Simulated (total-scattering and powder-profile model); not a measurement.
# What X-rays and neutrons weigh differently in Li₃FeN₂

Li₃FeN₂, monoclinic, space group C2/m (No. 12), with a = 10.619 Å, b = 4.754 Å, c = 4.819 Å and β = 115.6° (computed by DFT). Both functions were computed from this structure, cut at Q = 25 Å⁻¹.

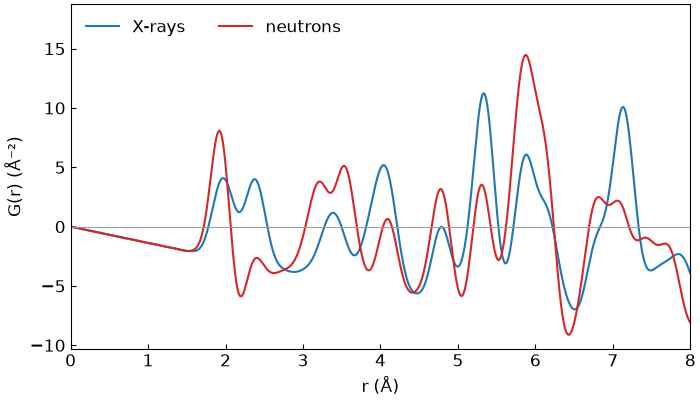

Every pair of atoms contributes at the same distance to both curves, but not with the same weight, since it counts by the product of what both atoms scatter. N–N pairs, nearest at 3.02 Å, have a weight of 0.73 with X-rays and 6.25 with neutrons (1 would be a pair of average scatterers). X-rays weigh atoms by their electrons (Fe 26, N 7 and Li 3), neutrons by nuclear scattering lengths (Fe 9.4 fm, N 9.4 fm and Li −1.9 fm). Whether Li₃FeN₂ takes this structure at room conditions isn't tested here.
